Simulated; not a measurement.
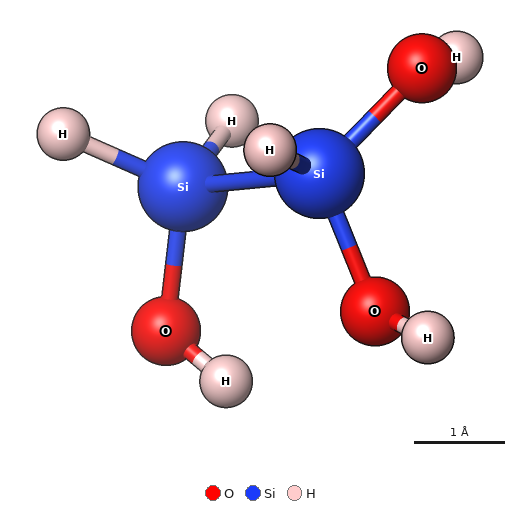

Fig. 1: The structure as given in the input (ball-and-stick view, seen at a tilt). Bond lengths as drawn: H–O 0.96 Å, H–Si 1.49 Å, O–Si 1.65 to 1.66 Å and Si–Si 2.35 Å.

# Molecular dynamics of Si2H6O3 (part 1 of 2)

System: Si2H6O3, SMILES O[SiH2][SiH](O)O.
Method: RKS r2SCAN-rvv10/6-31G*.

The geometry comes from this level: PBE0-D4/def2-TZVP.

Input file:
```yaml
crystal:
  periodic: [false, false, false]
  atoms:
    - {symbol: O, position_ang: [-0.668700, 1.990678, 0.967245]}
    - {symbol: Si, position_ang: [0.619336, 1.346036, 0.155956]}
    - {symbol: Si, position_ang: [0.241803, -0.972999, 0.015334]}
    - {symbol: O, position_ang: [0.571212, -1.631520, -1.457434]}
    - {symbol: O, position_ang: [-1.372183, -0.987788, 0.394878]}
    - {symbol: H, position_ang: [-1.419880, 1.395567, 1.038520]}
    - {symbol: H, position_ang: [1.869008, 1.701574, 0.878072]}
    - {symbol: H, position_ang: [0.726555, 1.919540, -1.219533]}
    - {symbol: H, position_ang: [0.989011, -1.853785, 0.949072]}
    - {symbol: H, position_ang: [0.312757, -1.130848, -2.233143]}
    - {symbol: H, position_ang: [-1.803621, -1.833555, 0.531633]}
basis:
  gaussian: {orbitals: "6-31G*"}
hamiltonian: {xc: {name: r2SCAN}, dispersion: rvv10}
md: {timestep: 0.5 fs, n_steps: 50, ensemble: nvt_langevin, temperature: 1000, initial_velocities: maxwell_boltzmann, friction: 0.01, seed: 926}
```

Command:
```bash
dft run in.yaml --threads 4 --pin off --events-out ev --progress --plain --max-ram 10444MiB
```

What the program printed:
```
Functional definition: r2SCAN+rVV10
  name "r2SCAN+rVV10"
  cite "Furness, Kaplan, Ning, Perdew & Sun, J. Phys. Chem. Lett. 11, 8208 (2020) doi:10.1021/acs.jpclett.0c02405"
  cite "Furness, Kaplan, Ning, Perdew & Sun, J. Phys. Chem. Lett. 11, 9248 (2020) doi:10.1021/acs.jpclett.0c03077"
  cite "Vydrov & Van Voorhis, J. Chem. Phys. 133, 244103 (2010) doi:10.1063/1.3521275"
  cite "Sabatini, Gorni & de Gironcoli, Phys. Rev. B 87, 041108(R) (2013) doi:10.1103/PhysRevB.87.041108"
  cite "Ning et al., Phys. Rev. B 106, 075422 (2022) doi:10.1103/PhysRevB.106.075422"
  parent "r2scan"
  parameter k0 = 0.174
  parameter k1 = 0.065
  parameter a1 = 4.9479
  exchange = r2scan_x(k0 = k0, k1 = k1, a1 = a1)
  correlation = r2scan_c + rvv10(11.95, 0.0093)
1089 factors; their error is unknown
mean field evaluation 1: about -21977.7159 eV, gradient 8.2e1 eV
mean field evaluation 2: about -21945.6578 eV, gradient 1.5e2 eV
mean field evaluation 4: about -21988.8651 eV, gradient 7.9e0 eV
mean field evaluation 8: about -21988.9775 eV, gradient 1.4e-1 eV
mean field evaluation 16: about -21988.8909 eV, gradient 2.6e-5 eV
mean field -21988.89094078 eV, -808.0768374679 hartree, gradient 2.6e-5 eV, S^2 0.000000; 0 other end points of the search recorded, 0 dependent functions left out
the calculation of the forces begins
reference -21988.89095202 eV, -808.0768378811 hartree; 29, 29 occupied and 66, 66 virtual orbitals, 1089 factors
md step     0: t =     0.00 fs  T =   909.1 K  F+E_penalty+E_count = -21988.89094078 eV  E_kin = 1.292600 eV  (27 SCF iters)
these checks for a lower state are left out or cut short: starts, cluster_reference, orbital_swaps, neighbouring_geometries, increment
1089 factors; their error is unknown
mean field -21988.87653560 eV, -808.0763080873 hartree, gradient 2.0e-5 eV, S^2 0.000000; 0 other end points of the search recorded, 0 dependent functions left out
the calculation of the forces begins
reference -21988.87654682 eV, -808.0763084996 hartree; 29, 29 occupied and 66, 66 virtual orbitals, 1089 factors
md step     1: t =     0.50 fs  T =   918.8 K  F+E_penalty+E_count = -21988.87653560 eV  E_kin = 1.306361 eV  (28 SCF iters)
[... from here on the SCF iterations and repeated set-up lines of each step are left out, up to the last step ...]
md step     2: t =     1.00 fs  T =   876.1 K  F+E_penalty+E_count = -21988.84394395 eV  E_kin = 1.245727 eV  (28 SCF iters)
md step     3: t =     1.50 fs  T =   843.8 K  F+E_penalty+E_count = -21988.80533553 eV  E_kin = 1.199829 eV  (28 SCF iters)
md step     4: t =     2.00 fs  T =   867.5 K  F+E_penalty+E_count = -21988.76696389 eV  E_kin = 1.233456 eV  (29 SCF iters)
md step     5: t =     2.50 fs  T =   832.1 K  F+E_penalty+E_count = -21988.72896388 eV  E_kin = 1.183119 eV  (29 SCF iters)
md step     6: t =     3.00 fs  T =   785.8 K  F+E_penalty+E_count = -21988.68796460 eV  E_kin = 1.117366 eV  (28 SCF iters)
md step     7: t =     3.50 fs  T =   797.2 K  F+E_penalty+E_count = -21988.64213151 eV  E_kin = 1.133488 eV  (29 SCF iters)
md step     8: t =     4.00 fs  T =   741.3 K  F+E_penalty+E_count = -21988.58970082 eV  E_kin = 1.054016 eV  (28 SCF iters)
md step     9: t =     4.50 fs  T =   695.2 K  F+E_penalty+E_count = -21988.52746915 eV  E_kin = 0.988487 eV  (28 SCF iters)
md step    10: t =     5.00 fs  T =   691.7 K  F+E_penalty+E_count = -21988.45804654 eV  E_kin = 0.983433 eV  (28 SCF iters)
md step    11: t =     5.50 fs  T =   679.8 K  F+E_penalty+E_count = -21988.39147714 eV  E_kin = 0.966585 eV  (28 SCF iters)
md step    12: t =     6.00 fs  T =   656.0 K  F+E_penalty+E_count = -21988.33412403 eV  E_kin = 0.932682 eV  (28 SCF iters)
md step    13: t =     6.50 fs  T =   653.6 K  F+E_penalty+E_count = -21988.28597813 eV  E_kin = 0.929283 eV  (29 SCF iters)
md step    14: t =     7.00 fs  T =   659.4 K  F+E_penalty+E_count = -21988.24445122 eV  E_kin = 0.937622 eV  (29 SCF iters)
md step    15: t =     7.50 fs  T =   678.8 K  F+E_penalty+E_count = -21988.21128293 eV  E_kin = 0.965219 eV  (29 SCF iters)
md step    16: t =     8.00 fs  T =   638.7 K  F+E_penalty+E_count = -21988.18075515 eV  E_kin = 0.908100 eV  (26 SCF iters)
md step    17: t =     8.50 fs  T =   595.5 K  F+E_penalty+E_count = -21988.14773662 eV  E_kin = 0.846708 eV  (26 SCF iters)
md step    18: t =     9.00 fs  T =   586.9 K  F+E_penalty+E_count = -21988.11137476 eV  E_kin = 0.834558 eV  (27 SCF iters)
md step    19: t =     9.50 fs  T =   571.3 K  F+E_penalty+E_count = -21988.07351530 eV  E_kin = 0.812269 eV  (28 SCF iters)
md step    20: t =    10.00 fs  T =   559.8 K  F+E_penalty+E_count = -21988.04372744 eV  E_kin = 0.795992 eV  (27 SCF iters)
md step    21: t =    10.50 fs  T =   592.3 K  F+E_penalty+E_count = -21988.03337458 eV  E_kin = 0.842185 eV  (27 SCF iters)
md step    22: t =    11.00 fs  T =   605.5 K  F+E_penalty+E_count = -21988.04040155 eV  E_kin = 0.860913 eV  (27 SCF iters)
md step    23: t =    11.50 fs  T =   605.7 K  F+E_penalty+E_count = -21988.06122474 eV  E_kin = 0.861220 eV  (27 SCF iters)
md step    24: t =    12.00 fs  T =   629.7 K  F+E_penalty+E_count = -21988.09190372 eV  E_kin = 0.895360 eV  (26 SCF iters)
md step    25: t =    12.50 fs  T =   660.7 K  F+E_penalty+E_count = -21988.12276982 eV  E_kin = 0.939364 eV  (27 SCF iters)
md step    26: t =    13.00 fs  T =   612.9 K  F+E_penalty+E_count = -21988.14636623 eV  E_kin = 0.871526 eV  (29 SCF iters)
md step    27: t =    13.50 fs  T =   646.9 K  F+E_penalty+E_count = -21988.16139598 eV  E_kin = 0.919788 eV  (29 SCF iters)
md step    28: t =    14.00 fs  T =   638.8 K  F+E_penalty+E_count = -21988.16863800 eV  E_kin = 0.908344 eV  (25 SCF iters)
md step    29: t =    14.50 fs  T =   637.5 K  F+E_penalty+E_count = -21988.16905124 eV  E_kin = 0.906488 eV  (26 SCF iters)
md step    30: t =    15.00 fs  T =   593.5 K  F+E_penalty+E_count = -21988.16287038 eV  E_kin = 0.843911 eV  (26 SCF iters)
md step    31: t =    15.50 fs  T =   579.7 K  F+E_penalty+E_count = -21988.16219989 eV  E_kin = 0.824278 eV  (26 SCF iters)
md step    32: t =    16.00 fs  T =   595.8 K  F+E_penalty+E_count = -21988.17079321 eV  E_kin = 0.847169 eV  (26 SCF iters)
md step    33: t =    16.50 fs  T =   613.0 K  F+E_penalty+E_count = -21988.18453152 eV  E_kin = 0.871646 eV  (26 SCF iters)
md step    34: t =    17.00 fs  T =   595.0 K  F+E_penalty+E_count = -21988.19957042 eV  E_kin = 0.846026 eV  (26 SCF iters)
md step    35: t =    17.50 fs  T =   629.4 K  F+E_penalty+E_count = -21988.20774341 eV  E_kin = 0.894901 eV  (26 SCF iters)
md step    36: t =    18.00 fs  T =   598.4 K  F+E_penalty+E_count = -21988.20242794 eV  E_kin = 0.850794 eV  (26 SCF iters)
md step    37: t =    18.50 fs  T =   610.1 K  F+E_penalty+E_count = -21988.18619641 eV  E_kin = 0.867493 eV  (25 SCF iters)
md step    38: t =    19.00 fs  T =   626.5 K  F+E_penalty+E_count = -21988.16111585 eV  E_kin = 0.890767 eV  (26 SCF iters)
md step    39: t =    19.50 fs  T =   574.1 K  F+E_penalty+E_count = -21988.13509961 eV  E_kin = 0.816241 eV  (26 SCF iters)
md step    40: t =    20.00 fs  T =   484.5 K  F+E_penalty+E_count = -21988.11960190 eV  E_kin = 0.688931 eV  (26 SCF iters)
md step    41: t =    20.50 fs  T =   476.7 K  F+E_penalty+E_count = -21988.12065656 eV  E_kin = 0.677828 eV  (28 SCF iters)
md step    42: t =    21.00 fs  T =   476.6 K  F+E_penalty+E_count = -21988.13663462 eV  E_kin = 0.677705 eV  (27 SCF iters)
md step    43: t =    21.50 fs  T =   516.5 K  F+E_penalty+E_count = -21988.15809103 eV  E_kin = 0.734334 eV  (27 SCF iters)
md step    44: t =    22.00 fs  T =   572.6 K  F+E_penalty+E_count = -21988.16698365 eV  E_kin = 0.814228 eV  (26 SCF iters)
md step    45: t =    22.50 fs  T =   565.0 K  F+E_penalty+E_count = -21988.15042789 eV  E_kin = 0.803370 eV  (26 SCF iters)
md step    46: t =    23.00 fs  T =   560.7 K  F+E_penalty+E_count = -21988.11857068 eV  E_kin = 0.797185 eV  (28 SCF iters)
md step    47: t =    23.50 fs  T =   575.5 K  F+E_penalty+E_count = -21988.08167136 eV  E_kin = 0.818260 eV  (28 SCF iters)
md step    48: t =    24.00 fs  T =   543.7 K  F+E_penalty+E_count = -21988.04013330 eV  E_kin = 0.773016 eV  (29 SCF iters)
md step    49: t =    24.50 fs  T =   539.3 K  F+E_penalty+E_count = -21988.00973162 eV  E_kin = 0.766845 eV  (29 SCF iters)
these checks for a lower state are left out or cut short: starts, cluster_reference, orbital_swaps, neighbouring_geometries, increment
1089 factors; their error is unknown
mean field -21988.00684946 eV, -808.0443477113 hartree, gradient 7.2e-6 eV, S^2 0.000000; 0 other end points of the search recorded, 0 dependent functions left out
the calculation of the forces begins
reference -21988.00686079 eV, -808.0443481277 hartree; 29, 29 occupied and 66, 66 virtual orbitals, 1089 factors
1089 factors; their error is unknown
mean field evaluation 352: about -21976.7683 eV, gradient 8.1e1 eV
mean field -21988.00684946 eV, -808.0443477113 hartree, gradient 7.2e-6 eV, S^2 0.000000; 1 other end points of the search recorded, 0 dependent functions left out
the calculation of the forces begins
reference -21988.00686079 eV, -808.0443481277 hartree; 29, 29 occupied and 66, 66 virtual orbitals, 1089 factors
md step    50: t =    25.00 fs  T =   563.3 K  F+E_penalty+E_count = -21988.00684946 eV  E_kin = 0.800908 eV  (29 SCF iters)
```

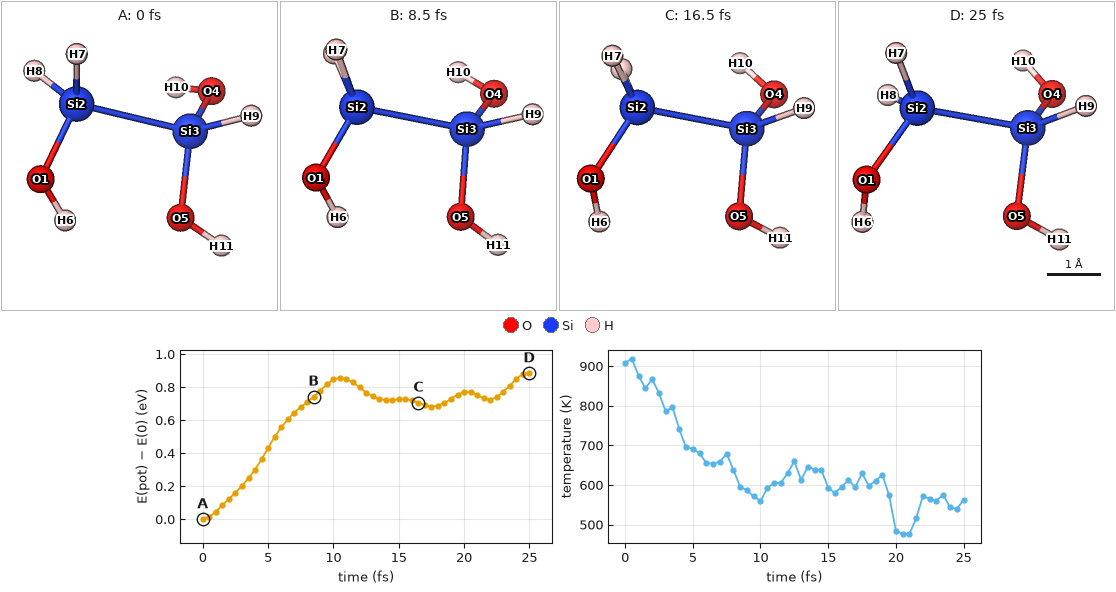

Fig. 2: Frames of the molecular dynamics (ball-and-stick, seen at a tilt) above the curves, on which the letters mark them. The trajectory kept here has 51 frames over 25 fs. The temperature starts at 909 K, ranges from 477 to 919 K and averages 580 K over the second half. The potential energy ends 0.884 eV above its first value. After an unweighted best fit of the last frame on the first, the root-mean-square displacement is 0.35 Å, and H6 has moved furthest (0.64 Å).

```
Total energy: -21988.00686079 eV, -808.0443481277 hartree
Atom 0 at    -0.671582     2.100219     1.205477 Å, force    -0.794865    -1.105448    -0.681837 eV/Å
Atom 1 at     0.540816     1.283806     0.266225 Å, force    -1.882061     2.439891    -0.870303 eV/Å
Atom 2 at     0.322849    -0.960400    -0.122525 Å, force     0.249975    -1.172891     0.726583 eV/Å
Atom 3 at     0.401318    -1.581691    -1.689011 Å, force    -0.058576    -0.088338     1.328490 eV/Å
Atom 4 at    -1.272129    -1.043930     0.430645 Å, force    -0.015836    -1.776904    -0.361239 eV/Å
Atom 5 at    -1.652528     1.939881     0.974401 Å, force     2.308516     0.021457     0.284287 eV/Å
Atom 6 at     1.808589     2.026419     0.735066 Å, force    -0.623713    -0.679768    -0.486133 eV/Å
Atom 7 at     0.044573     1.592765    -1.237801 Å, force     0.924128     0.160409     0.955376 eV/Å
Atom 8 at     1.329365    -1.785634     0.705916 Å, force    -0.720159     0.078487    -0.483928 eV/Å
Atom 9 at     0.669096    -1.026311    -2.413348 Å, force     0.112702     0.608613    -0.563508 eV/Å
Atom 10 at    -1.655750    -1.971588     0.333571 Å, force     0.499890     1.514491     0.152213 eV/Å
Dipole moment:    -0.033066    -0.268884    -0.317862 e Å
```

Trajectory as extended XYZ (Å, eV, eV/Å), 19 of the 51 frames kept, from step=0 to step=50:
```
11
Properties=species:S:1:pos:R:3:forces:R:3 step=0 time_fs=0.0 energy=-21988.89094 temperature=909.1
O    -0.6687    1.9907    0.9672   -0.0855   0.4545   0.2655
Si    0.6193    1.3460    0.1560    0.1941  -0.3039  -0.1786
Si    0.2418   -0.9730    0.0153    0.2903   0.3146   0.2790
O     0.5712   -1.6315   -1.4574    0.3034  -0.5112  -0.1378
O    -1.3722   -0.9878    0.3949   -0.3416   0.5576   0.0890
H    -1.4199    1.3956    1.0385   -0.2994  -0.3084   0.0027
H     1.8690    1.7016    0.8781    0.0790   0.0013   0.0085
H     0.7266    1.9195   -1.2195    0.0616   0.0091  -0.0972
H     0.9890   -1.8538    0.9491    0.0775  -0.0494   0.0233
H     0.3128   -1.1308   -2.2331   -0.1275   0.2569  -0.3151
H    -1.8036   -1.8336    0.5316   -0.1519  -0.4211   0.0604
11
Properties=species:S:1:pos:R:3:forces:R:3 step=3 time_fs=1.5 energy=-21988.80534 temperature=843.8
O    -0.6629    1.9925    0.9749   -0.0676   0.8064   0.3179
Si    0.6084    1.3425    0.1711    0.9154  -0.1917  -0.6092
Si    0.2493   -0.9612    0.0103   -0.0813  -0.0970  -0.1494
O     0.5550   -1.6412   -1.4691   -0.0117   0.5432  -1.2255
O    -1.3662   -0.9957    0.3949    0.2723   1.7397  -0.0167
H    -1.4045    1.3961    1.0239   -0.7524  -0.5396   0.0657
H     1.8641    1.7718    0.8248    0.1499  -0.1093   0.2842
H     0.8161    1.8693   -1.2149   -0.2607   0.0296  -0.1446
H     0.9796   -1.8726    0.8971    0.2896  -0.1905   0.3143
H     0.3498   -1.1069   -2.2791    0.1835  -0.5506   0.9997
H    -1.8127   -1.8141    0.5043   -0.6371  -1.4399   0.1635
11
Properties=species:S:1:pos:R:3:forces:R:3 step=6 time_fs=3.0 energy=-21988.68797 temperature=785.8
O    -0.6562    1.9967    0.9830   -0.7683   0.5964   0.4239
Si    0.5980    1.3386    0.1844    1.6077  -0.1031  -0.9469
Si    0.2573   -0.9502    0.0041   -0.3623  -0.6347  -0.4876
O     0.5390   -1.6501   -1.4852   -0.0128   1.0975  -1.3764
O    -1.3602   -1.0033    0.3953   -0.2234   0.9056   0.1511
H    -1.4051    1.3930    1.0045   -0.4651  -0.2068   0.0737
H     1.8578    1.8369    0.7712    0.1885  -0.2042   0.5312
H     0.8958    1.8159   -1.2059   -0.5503   0.0591  -0.2497
H     0.9775   -1.8916    0.8515    0.4220  -0.2500   0.4900
H     0.3892   -1.0920   -2.3063    0.1640  -0.8294   1.4045
H    -1.8333   -1.8336    0.4757    0.0001  -0.4303  -0.0138
```

Run time: the run behind this (11 atoms in its input) took 2.7 min of wall time on 4 threads of Arm Neoverse V2. The host was shared, and the program was a development build.
